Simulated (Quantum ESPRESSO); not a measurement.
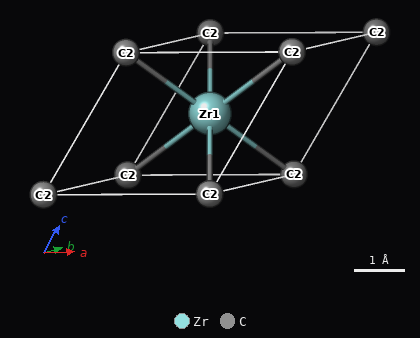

Figure 1. The input geometry (ball-and-stick view of the reduced cell, seen at an oblique angle; atoms are numbered from 1 in the order of the input).

**ZrC: wannier calculation (part 1 of 2)**

ZrC (2 atoms in the cell), computed with Kohn-Sham DFT of a periodic cell, WC, SSSP 1.3 efficiency PBE, no spin polarisation (Quantum ESPRESSO 7.5).

The structure derives from an entry of the Crystallography Open Database.

Input file:
```
&CONTROL
  calculation = 'scf'
  prefix = 'pwscf'
  outdir = './tmp'
  pseudo_dir = './pseudo'
  tprnfor = .true.
  tstress = .true.
  disk_io = 'low'
/
&SYSTEM
  ibrav = 0
  nat = 2
  ntyp = 2
  ecutwfc = 55
  ecutrho = 440
  nbnd = 14
  input_dft = 'wc'
  occupations = 'smearing'
  smearing = 'fd'
  degauss = 0.00367493
/
&ELECTRONS
  conv_thr = 4d-10
  electron_maxstep = 120
  mixing_beta = 0.05
  mixing_ndim = 4
/
ATOMIC_SPECIES
Zr    91.2240 Zr_pbe_v1.uspp.F.UPF
C     12.0110 C.pbe-n-kjpaw_psl.1.0.0.UPF
CELL_PARAMETERS angstrom
  -0.0069330000    2.3731630000    2.3568310000
   2.3827050000   -0.0056280000    2.3555250000
   2.3658240000    2.3549760000    0.0112530000
ATOMIC_POSITIONS crystal
Zr     0.5000000000    0.5000000000    0.5000000000
C      0.0000000000    0.0000000000    0.0000000000
K_POINTS automatic
4 4 4 0 0 0
```

File pw2wan.in:
```
&INPUTPP
  prefix = 'pwscf'
  outdir = './tmp'
  seedname = 'w'
  write_mmn = .true.
  write_amn = .true.
/
```

File bands.in:
```
&CONTROL
  calculation = 'bands'
  prefix = 'pwscf'
  outdir = './tmp'
  pseudo_dir = './pseudo'
  disk_io = 'low'
/
&SYSTEM
  ibrav = 0
  nat = 2
  ntyp = 2
  ecutwfc = 55
  ecutrho = 440
  nbnd = 26
  input_dft = 'wc'
  occupations = 'smearing'
  smearing = 'fd'
  degauss = 0.00367493
/
&ELECTRONS
  conv_thr = 1d-08
  electron_maxstep = 120
  mixing_beta = 0.05
  mixing_ndim = 4
  diago_full_acc = .true.
/
ATOMIC_SPECIES
Zr    91.2240 Zr_pbe_v1.uspp.F.UPF
C     12.0110 C.pbe-n-kjpaw_psl.1.0.0.UPF
CELL_PARAMETERS angstrom
  -0.0069330000    2.3731630000    2.3568310000
   2.3827050000   -0.0056280000    2.3555250000
   2.3658240000    2.3549760000    0.0112530000
ATOMIC_POSITIONS crystal
Zr     0.5000000000    0.5000000000    0.5000000000
C      0.0000000000    0.0000000000    0.0000000000
K_POINTS crystal
94
 -0.50000000   0.00000000   0.00000000 1
 -0.45833300   0.00000000   0.00000000 1
 -0.41666700   0.00000000   0.00000000 1
 -0.37500000   0.00000000   0.00000000 1
 -0.33333300   0.00000000   0.00000000 1
 -0.29166700   0.00000000   0.00000000 1
 -0.25000000   0.00000000   0.00000000 1
 -0.20833300   0.00000000   0.00000000 1
 -0.16666700   0.00000000   0.00000000 1
 -0.12500000   0.00000000   0.00000000 1
 -0.08333300   0.00000000   0.00000000 1
 -0.04166700   0.00000000   0.00000000 1
  0.00000000   0.00000000   0.00000000 1
  0.00000000  -0.04166700   0.00000000 1
  0.00000000  -0.08333300   0.00000000 1
  0.00000000  -0.12500000   0.00000000 1
  0.00000000  -0.16666700   0.00000000 1
  0.00000000  -0.20833300   0.00000000 1
  0.00000000  -0.25000000   0.00000000 1
  0.00000000  -0.29166700   0.00000000 1
  0.00000000  -0.33333300   0.00000000 1
  0.00000000  -0.37500000   0.00000000 1
  0.00000000  -0.41666700   0.00000000 1
  0.00000000  -0.45833300   0.00000000 1
  0.00000000  -0.50000000   0.00000000 1
 -0.50000000  -0.50000000   0.00000000 1
 -0.46428600  -0.46428600   0.00000000 1
 -0.42857100  -0.42857100   0.00000000 1
 -0.39285700  -0.39285700   0.00000000 1
 -0.35714300  -0.35714300   0.00000000 1
 -0.32142900  -0.32142900   0.00000000 1
 -0.28571400  -0.28571400   0.00000000 1
 -0.25000000  -0.25000000   0.00000000 1
 -0.21428600  -0.21428600   0.00000000 1
 -0.17857100  -0.17857100   0.00000000 1
 -0.14285700  -0.14285700   0.00000000 1
 -0.10714300  -0.10714300   0.00000000 1
 -0.07142900  -0.07142900   0.00000000 1
 -0.03571400  -0.03571400   0.00000000 1
  0.00000000   0.00000000   0.00000000 1
  0.04166700   0.04166700   0.04166700 1
  0.08333300   0.08333300   0.08333300 1
  0.12500000   0.12500000   0.12500000 1
  0.16666700   0.16666700   0.16666700 1
  0.20833300   0.20833300   0.20833300 1
  0.25000000   0.25000000   0.25000000 1
  0.29166700   0.29166700   0.29166700 1
  0.33333300   0.33333300   0.33333300 1
  0.37500000   0.37500000   0.37500000 1
  0.41666700   0.41666700   0.41666700 1
  0.45833300   0.45833300   0.45833300 1
  0.50000000   0.50000000   0.50000000 1
  0.00000000   0.50000000   0.50000000 1
  0.00000000   0.46428600   0.46428600 1
  0.00000000   0.42857100   0.42857100 1
  0.00000000   0.39285700   0.39285700 1
  0.00000000   0.35714300   0.35714300 1
  0.00000000   0.32142900   0.32142900 1
  0.00000000   0.28571400   0.28571400 1
  0.00000000   0.25000000   0.25000000 1
  0.00000000   0.21428600   0.21428600 1
  0.00000000   0.17857100   0.17857100 1
  0.00000000   0.14285700   0.14285700 1
  0.00000000   0.10714300   0.10714300 1
  0.00000000   0.07142900   0.07142900 1
  0.00000000   0.03571400   0.03571400 1
  0.00000000   0.00000000   0.00000000 1
  0.03571400   0.00000000   0.03571400 1
  0.07142900   0.00000000   0.07142900 1
  0.10714300   0.00000000   0.10714300 1
  0.14285700   0.00000000   0.14285700 1
  0.17857100   0.00000000   0.17857100 1
  0.21428600   0.00000000   0.21428600 1
  0.25000000   0.00000000   0.25000000 1
  0.28571400   0.00000000   0.28571400 1
  0.32142900   0.00000000   0.32142900 1
  0.35714300   0.00000000   0.35714300 1
  0.39285700   0.00000000   0.39285700 1
  0.42857100   0.00000000   0.42857100 1
  0.46428600   0.00000000   0.46428600 1
  0.50000000   0.00000000   0.50000000 1
  0.00000000   0.00000000   0.50000000 1
  0.00000000   0.00000000   0.45833300 1
  0.00000000   0.00000000   0.41666700 1
  0.00000000   0.00000000   0.37500000 1
  0.00000000   0.00000000   0.33333300 1
  0.00000000   0.00000000   0.29166700 1
  0.00000000   0.00000000   0.25000000 1
  0.00000000   0.00000000   0.20833300 1
  0.00000000   0.00000000   0.16666700 1
  0.00000000   0.00000000   0.12500000 1
  0.00000000   0.00000000   0.08333300 1
  0.00000000   0.00000000   0.04166700 1
  0.00000000   0.00000000   0.00000000 1
```

Run on 1 thread of Intel Xeon (Sapphire Rapids), 16 GiB of memory available, shared host.

Run as:
```bash
OMP_NUM_THREADS=1 pw.x -in pw.in > pw.out
OMP_NUM_THREADS=1 pw.x -in nscf.in > nscf.out
wannier90.x -pp w
OMP_NUM_THREADS=1 pw2wannier90.x -in pw2wan.in > pw2wan.out
wannier90.x w
OMP_NUM_THREADS=1 pw.x -in bands.in > bands.out
```

The program's output:
```
This program is part of the open-source Quantum ESPRESSO suite
     for quantum simulation of materials; please cite
         "P. Giannozzi et al., J. Phys.:Condens. Matter 21 395502 (2009);
         "P. Giannozzi et al., J. Phys.:Condens. Matter 29 465901 (2017);
         "P. Giannozzi et al., J. Chem. Phys. 152 154105 (2020);
          URL
     in publications or presentations arising from this work. More details at

     file C.pbe-n-kjpaw_psl.1.0.0.UPF: wavefunction(s)  2S 2P renormalized

     IMPORTANT: XC functional enforced from input :
     Exchange-correlation= WC
                           (   1   4  11   4   0   0   0)
     Any further DFT definition will be discarded
     Please, verify this is what you really want

     Message from routine setup:
     using ibrav=0 with symmetry is DISCOURAGED, use correct ibrav instead

     G-vector sticks info
     --------------------
     sticks:   dense  smooth     PW     G-vecs:    dense   smooth      PW
     Sum        1223     599    199                27797     9805    1787

     Using Slab Decomposition

     bravais-lattice index     =            0
     lattice parameter (alat)  =       6.3204  a.u.
     unit-cell volume          =     178.5336 (a.u.)^3
     number of atoms/cell      =            2
     number of atomic types    =            2
     number of electrons       =        16.00
     number of Kohn-Sham states=           14
     kinetic-energy cutoff     =      55.0000  Ry
     charge density cutoff     =     440.0000  Ry
     scf convergence threshold =      4.0E-10
     mixing beta               =       0.0500
     number of iterations used =            4  plain     mixing
     Exchange-correlation= WC
                           (   1   4  11   4   0   0   0)

     celldm(1)=   6.320450  celldm(2)=   0.000000  celldm(3)=   0.000000
     celldm(4)=   0.000000  celldm(5)=   0.000000  celldm(6)=   0.000000

     crystal axes: (cart. coord. in units of alat)
               a(1) = (  -0.002073   0.709543   0.704660 )
               a(2) = (   0.712395  -0.001683   0.704269 )
               a(3) = (   0.707348   0.704105   0.003364 )

     reciprocal axes: (cart. coord. in units 2 pi/alat)
               b(1) = ( -0.701302  0.701134  0.711069 )
               b(2) = (  0.698306 -0.704925  0.711864 )
               b(3) = (  0.708387  0.712009 -0.714859 )

     PseudoPot. # 1 for Zr read from file:
     Zr_pbe_v1.uspp.F.UPF
     Pseudo is Ultrasoft + core correction, Zval = 12.0
     Generated by new atomic code, or converted to UPF format
     Using radial grid of  887 points,  6 beta functions with:
                l(1) =   0
                l(2) =   0
                l(3) =   1
                l(4) =   1
                l(5) =   2
                l(6) =   2
     Q(r) pseudized with  6 coefficients,  rinner =    1.200   1.200   1.200
                                                       1.200   1.200

     PseudoPot. # 2 for C  read from file:
     C.pbe-n-kjpaw_psl.1.0.0.UPF
     Pseudo is Projector augmented-wave + core cor, Zval =  4.0
     Generated using "atomic" code by A. Dal Corso  v.5.1
     Shape of augmentation charge: PSQ
     Using radial grid of 1073 points,  4 beta functions with:
                l(1) =   0
                l(2) =   0
                l(3) =   1
                l(4) =   1
     Q(r) pseudized with 0 coefficients

     atomic species   valence    mass     pseudopotential
     Zr               12.00    91.22400     Zr( 1.00)
     C                 4.00    12.01100     C ( 1.00)

      2 Sym. Ops., with inversion, found

   Cartesian axes

     site n.     atom                  positions (alat units)
         1        Zr     tau(   1) = (   0.7088355   0.7059824   0.7061465  )
         2        C      tau(   2) = (   0.0000000   0.0000000   0.0000000  )

     number of k points=    36  Fermi-Dirac smearing, width (Ry)=  0.0037
                       cart. coord. in units 2pi/alat
        k(    1) = (   0.0000000   0.0000000   0.0000000), wk =   0.0312500
        k(    2) = (   0.1770966   0.1780023  -0.1787148), wk =   0.0625000
        k(    3) = (  -0.3541933  -0.3560046   0.3574296), wk =   0.0312500
        k(    4) = (   0.1745766  -0.1762311   0.1779659), wk =   0.0625000
        k(    5) = (   0.3516732   0.0017711  -0.0007489), wk =   0.0625000
        k(    6) = (  -0.1796167  -0.5322357   0.5353956), wk =   0.0625000
        k(    7) = (  -0.0025200  -0.3542334   0.3566807), wk =   0.0625000
        k(    8) = (  -0.3491532   0.3524623  -0.3559318), wk =   0.0312500
        k(    9) = (  -0.1720565   0.5304646  -0.5346466), wk =   0.0625000
        k(   10) = (  -0.7033464  -0.0035423   0.0014978), wk =   0.0312500
        k(   11) = (  -0.1753254   0.1752836   0.1777673), wk =   0.0625000
        k(   12) = (   0.0017712   0.3532859  -0.0009476), wk =   0.0625000
        k(   13) = (  -0.5295187  -0.1807210   0.5351969), wk =   0.0625000
        k(   14) = (  -0.3524220  -0.0027187   0.3564821), wk =   0.0625000
        k(   15) = (  -0.0007488  -0.0009476   0.3557332), wk =   0.0625000
        k(   16) = (   0.1763478   0.1770547   0.1770184), wk =   0.0625000
        k(   17) = (  -0.3549421  -0.3569521   0.7131628), wk =   0.0625000
        k(   18) = (  -0.1778455  -0.1789498   0.5344480), wk =   0.0625000
        k(   19) = (  -0.5244786   0.5277459  -0.1781646), wk =   0.0625000
        k(   20) = (  -0.3473820   0.7057482  -0.3568794), wk =   0.0625000
        k(   21) = (  -0.8786718   0.1717413   0.1792651), wk =   0.0625000
        k(   22) = (  -0.7015752   0.3497436   0.0005503), wk =   0.0625000
        k(   23) = (  -0.3499020   0.3515147  -0.0001986), wk =   0.0625000
        k(   24) = (  -0.1728054   0.5295170  -0.1789135), wk =   0.0625000
        k(   25) = (  -0.7040953  -0.0044898   0.3572310), wk =   0.0625000
        k(   26) = (  -0.5269986   0.1735125   0.1785162), wk =   0.0625000
        k(   27) = (   0.3506508  -0.3505672  -0.3555345), wk =   0.0312500
        k(   28) = (   0.5277475  -0.1725649  -0.5342494), wk =   0.0625000
        k(   29) = (  -0.0035424  -0.7065718   0.0018951), wk =   0.0312500
        k(   30) = (   0.5252274  -0.5267983  -0.1775686), wk =   0.0625000
        k(   31) = (   0.7023240  -0.3487961  -0.3562834), wk =   0.0625000
        k(   32) = (   0.1710342  -0.8828029   0.1798610), wk =   0.0625000
        k(   33) = (   0.3481308  -0.7048006   0.0011462), wk =   0.0625000
        k(   34) = (   0.0014977   0.0018951  -0.7114664), wk =   0.0312500
        k(   35) = (   0.1785943   0.1798974  -0.8901812), wk =   0.0625000
        k(   36) = (  -0.3526956  -0.3541095  -0.3540367), wk =   0.0312500

     Dense  grid:    27797 G-vectors     FFT dimensions: (  45,  45,  45)

     Smooth grid:     9805 G-vectors     FFT dimensions: (  30,  30,  30)

     Check: negative core charge=   -0.000001

     Initial potential from superposition of free atoms

     starting charge      15.9978, renormalised to      16.0000

     negative rho (up, down):  5.976E-02 0.000E+00
     Starting wfcs are   17 randomized atomic wfcs

     Self-consistent Calculation

     iteration #  1     ecut=    55.00 Ry     beta= 0.05
     Davidson diagonalization with overlap
     ethr =  1.00E-02,  avg # of iterations =  3.1

     negative rho (up, down):  5.988E-02 0.000E+00

     total energy              =    -117.58027540 Ry
     estimated scf accuracy    <       0.58320224 Ry

     iteration #  2     ecut=    55.00 Ry     beta= 0.05
     Davidson diagonalization with overlap
     ethr =  3.65E-03,  avg # of iterations =  1.0

     negative rho (up, down):  6.057E-02 0.000E+00

     total energy              =    -117.41402289 Ry
     estimated scf accuracy    <       0.40700461 Ry

     iteration #  3     ecut=    55.00 Ry     beta= 0.05
     Davidson diagonalization with overlap
     ethr =  2.54E-03,  avg # of iterations =  1.2

     negative rho (up, down):  6.055E-02 0.000E+00

     total energy              =    -117.49164102 Ry
     estimated scf accuracy    <       0.01277801 Ry

     iteration #  4     ecut=    55.00 Ry     beta= 0.05
     Davidson diagonalization with overlap
     ethr =  7.99E-05,  avg # of iterations =  2.0

     negative rho (up, down):  6.133E-02 0.000E+00

     total energy              =    -117.50220493 Ry
     estimated scf accuracy    <       0.01824185 Ry

     iteration #  5     ecut=    55.00 Ry     beta= 0.05
     Davidson diagonalization with overlap
     ethr =  7.99E-05,  avg # of iterations =  1.1

     negative rho (up, down):  6.207E-02 0.000E+00

     total energy              =    -117.49142695 Ry
     estimated scf accuracy    <       0.03826575 Ry

     iteration #  6     ecut=    55.00 Ry     beta= 0.05
     Davidson diagonalization with overlap
     ethr =  7.99E-05,  avg # of iterations =  1.8

     negative rho (up, down):  6.208E-02 0.000E+00

     total energy              =    -117.49568947 Ry
     estimated scf accuracy    <       0.00155655 Ry

     iteration #  7     ecut=    55.00 Ry     beta= 0.05
     Davidson diagonalization with overlap
     ethr =  9.73E-06,  avg # of iterations =  1.2

     negative rho (up, down):  6.214E-02 0.000E+00

     total energy              =    -117.49521910 Ry
     estimated scf accuracy    <       0.00154421 Ry

     iteration #  8     ecut=    55.00 Ry     beta= 0.05
     Davidson diagonalization with overlap
     ethr =  9.65E-06,  avg # of iterations =  1.4

     negative rho (up, down):  6.213E-02 0.000E+00

     total energy              =    -117.49532280 Ry
     estimated scf accuracy    <       0.00010621 Ry

     iteration #  9     ecut=    55.00 Ry     beta= 0.05
     Davidson diagonalization with overlap
     ethr =  6.64E-07,  avg # of iterations =  2.6

     negative rho (up, down):  6.213E-02 0.000E+00

     total energy              =    -117.49534295 Ry
     estimated scf accuracy    <       0.00000054 Ry

     iteration # 10     ecut=    55.00 Ry     beta= 0.05
     Davidson diagonalization with overlap
     ethr =  3.40E-09,  avg # of iterations =  2.8

     negative rho (up, down):  6.207E-02 0.000E+00

     total energy              =    -117.49534313 Ry
     estimated scf accuracy    <       0.00000059 Ry

     iteration # 11     ecut=    55.00 Ry     beta= 0.05
     Davidson diagonalization with overlap
     ethr =  3.40E-09,  avg # of iterations =  2.0

     negative rho (up, down):  6.206E-02 0.000E+00

     total energy              =    -117.49534318 Ry
     estimated scf accuracy    <       0.00000005 Ry

     iteration # 12     ecut=    55.00 Ry     beta= 0.05
     Davidson diagonalization with overlap
     ethr =  2.83E-10,  avg # of iterations =  2.0

     negative rho (up, down):  6.206E-02 0.000E+00

     total energy              =    -117.49534320 Ry
     estimated scf accuracy    <       0.00000004 Ry

     iteration # 13     ecut=    55.00 Ry     beta= 0.05
     Davidson diagonalization with overlap
     ethr =  2.80E-10,  avg # of iterations =  1.5

     negative rho (up, down):  6.206E-02 0.000E+00

     total energy              =    -117.49534322 Ry
     estimated scf accuracy    <          4.0E-09 Ry

     iteration # 14     ecut=    55.00 Ry     beta= 0.05
     Davidson diagonalization with overlap
     ethr =  2.47E-11,  avg # of iterations =  1.0

     negative rho (up, down):  6.205E-02 0.000E+00

     total energy              =    -117.49534323 Ry
     estimated scf accuracy    <          3.5E-09 Ry

     iteration # 15     ecut=    55.00 Ry     beta= 0.05
     Davidson diagonalization with overlap
     ethr =  2.17E-11,  avg # of iterations =  1.1

     negative rho (up, down):  6.205E-02 0.000E+00

     total energy              =    -117.49534324 Ry
     estimated scf accuracy    <          9.3E-10 Ry

     iteration # 16     ecut=    55.00 Ry     beta= 0.05
     Davidson diagonalization with overlap
     ethr =  5.79E-12,  avg # of iterations =  1.0

     negative rho (up, down):  6.205E-02 0.000E+00

     total energy              =    -117.49534325 Ry
     estimated scf accuracy    <          6.8E-10 Ry
```

Run time: the Quantum ESPRESSO run behind this (2 atoms in its input) needed 2.5 min (wall time) on one thread of Intel Xeon Platinum 8488C (Sapphire Rapids). The machine was shared, so the time is rough.
